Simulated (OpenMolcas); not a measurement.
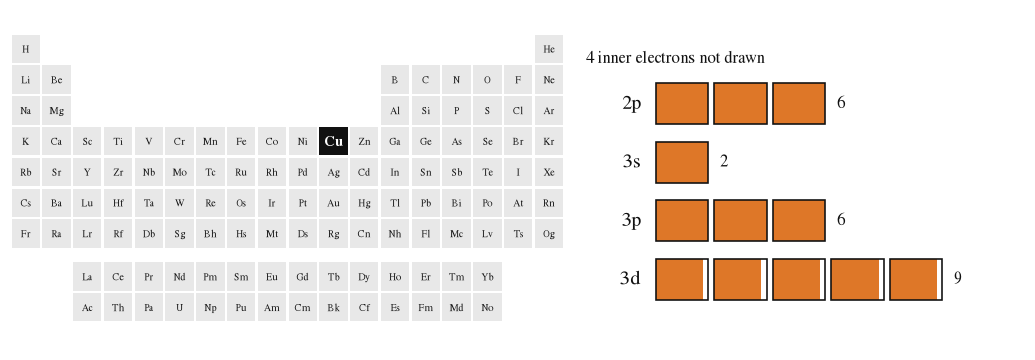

Left, the place of copper in the periodic table; right, the outer shells of the leading configuration of the lowest level: a box for each of the 2l + 1 orbitals, shaded by the share of the shell that is filled, with the electron count at the right.

**Run report: Cu²⁺, multiconfigurational calculation**

Cu²⁺, among 6 point charges of −1 e at 1.79 Å, trigonal antiprism (D3d), axial distortion 1.09, whose field is part of the energies. Computed at this level: state-averaged SS-CASPT2, IPEA shift 0.25, imaginary shift 0.1 hartree, closed shells 3s 3p correlated, active space 9 electrons in the shell 3d, basis ANO-RCC-VDZP, DKH2 scalar Hamiltonian, spin-orbit coupling by RASSI with atomic mean-field integrals (OpenMolcas).

## Input
```
&GATEWAY
Coord
1

Cu 0.0 0.0 0.0
Basis=ANO-RCC-VDZP
Group=XYZ
NoMove
AngMom=0.0 0.0 0.0
AMFI
XField
3 Angstrom 0
0.000000 1.544876 0.904134 -1.000000
1.337902 -0.772438 0.904134 -1.000000
1.337902 0.772438 -0.904134 -1.000000
&SEWARD
&RASSCF
FileOrb=start.orb
Symmetry=1
Spin=2
nActEl=9 0 0
Inactive=3 6
Ras2=5 0
CIRoot=5 5 1
SDav=5
CIMx=300
Iter=120 100
PrWF=0.3
OrbListing=Nothing
MaxOrb=0
>>> COPY $Project.JobIph JOB001
&RASSI
NrOfJobIphs=1 5
1 2 3 4 5
IphNames
JOB001
EJob
SpinOrbit
DIPRint=1.0
SOCoupling=1000.0
Subsets=2
Property=9
'ANGMOM' 1 'ANGMOM' 2 'ANGMOM' 3 'MLTPL  1' 1 'MLTPL  1' 2 'MLTPL  1' 3
'AMFI' 1 'AMFI' 2 'AMFI' 3
SOProperty=3
'ANGMOM' 1 'ANGMOM' 2 'ANGMOM' 3
>>> COPY JOB001 $Project.JobIph
&CASPT2
Multistate=5 1 2 3 4 5
NoMult
Frozen=2 3
IPEA=0.25
Imaginary=0.1
MaxIter=60
WThr=0.0 0.3 0.05
PrWF=0.5
NoMix
```

The file start.orb holds starting orbitals from an earlier step. A driver script formed the levels outside the program, from RASSI's spin-orbit matrix and the CASPT2 energies (for multi-state variants, the effective Hamiltonian), averaged over the components of each term or state. The log and the time are those of the CASPT2 step.

Run as:
```bash
OMP_NUM_THREADS=1 MOLCAS_MEM=1689 MOLCAS_PROJECT=a pymolcas a.inp > a.log  # once for each step of the input, in one work folder
```

## Output (extracts)
```
--- CASPT2 ---
Orbital specifications:
      -----------------------

      Symmetry species                           1   2
                                                ag  au
      Frozen orbitals                            2   3
      Inactive orbitals                          1   3
      Active orbitals                            5   0
      Secondary orbitals                         7  13
      Deleted orbitals                           0   0
      Number of basis functions                 15  19
Type of calculation                        SS-CASPT2
      Fock operator                              state-specific
      IPEA shift                                 0.25
      Real shift                                 0.00
      Imaginary shift                            0.10
      The input orbitals will be transformed to quasi-canonical
Reference energy:       -1655.7718270245
      E2 (Non-variational):      -0.5278679252
      Shift correction:          -0.0001232394
      E2 (Variational):          -0.5279911646
      Total energy:           -1656.2998181892
      Residual norm:              0.0000006990
      Reference weight:           0.93144
      Contributions to the CASPT2 correlation energy
      Active & Virtual Only:         -0.3030273996
      One Inactive Excited:          -0.1753087649
      Two Inactive Excited:          -0.0495317607
Reference energy:       -1655.7718270173
      E2 (Non-variational):      -0.5277408225
      Shift correction:          -0.0001230706
      E2 (Variational):          -0.5278638931
      Total energy:           -1656.2996909103
      Residual norm:              0.0000007298
      Reference weight:           0.93147
      Contributions to the CASPT2 correlation energy
      Active & Virtual Only:         -0.3030131601
      One Inactive Excited:          -0.1752073030
      Two Inactive Excited:          -0.0495203593
::    CASPT2 Root  1     Total energy:  -1656.29981819
::    CASPT2 Root  2     Total energy:  -1656.29969091
::    CASPT2 Root  3     Total energy:  -1656.28345628
::    CASPT2 Root  4     Total energy:  -1656.28358017
::    CASPT2 Root  5     Total energy:  -1656.27604600
```

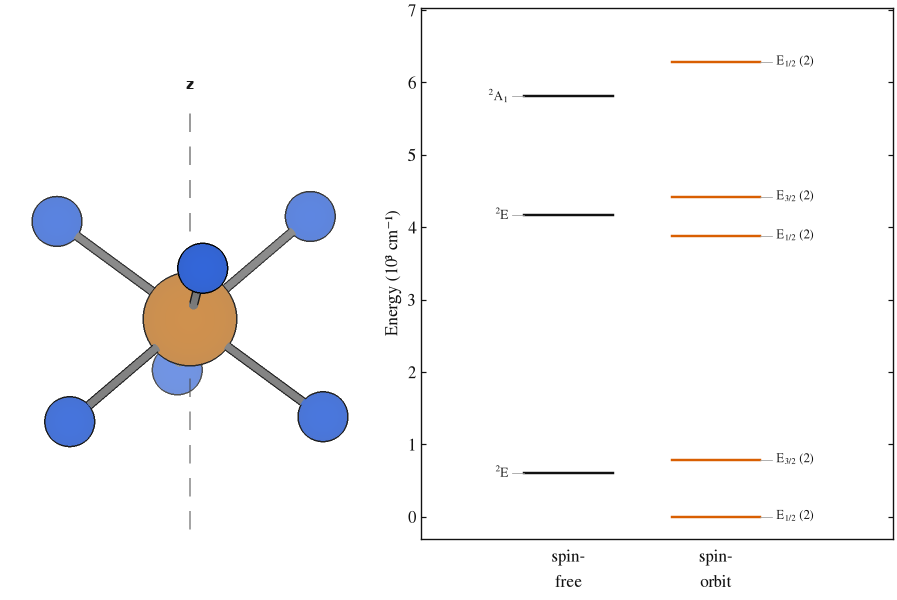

Cu²⁺ (3d⁹) among 6 point charges of −1 e at 1.79 Å, arranged as: trigonal antiprism (D3d), axial distortion 1.09, with its levels. Labels give the representation in O, Td, D4 or D3 as the site allows (double group for half-integer spin) where it could be assigned and, in brackets, the degeneracy; spin-free states, where drawn, share the zero of the spin-orbit levels. The ground level is E₁/₂, a Kramers doublet, 100 % from states of spin multiplicity 2. Its principal g values are 0.17, 0.17 and 4.87, easy-axis. The next level lies at 784 cm⁻¹ (E₃/₂). The lowest spin-free state is ²E, from the free-ion D term; of the same spin there follow at 3,560 cm⁻¹ (²E) and 5,200 cm⁻¹ (²A₁) above it.

## Summary

| quantity | value |
| --- | --- |
| outcome | converged |
| energy of the lowest spin-free term | −1656.29975 hartree |
| energy of the lowest spin-orbit level | −1656.30251 hartree |
| CASPT2 correlation energy | −0.5279 hartree |
| largest spread among components of a term | 27.9 cm⁻¹ |
| lowest reference weight | 0.931 |
| hardware | 1 CPU thread, shared host |

## Notes

Limits: point charges lack covalency, field too small at true ligand charges.

Cost: the OpenMolcas run behind this took 0.36 s of wall time on one thread (processor not recorded).
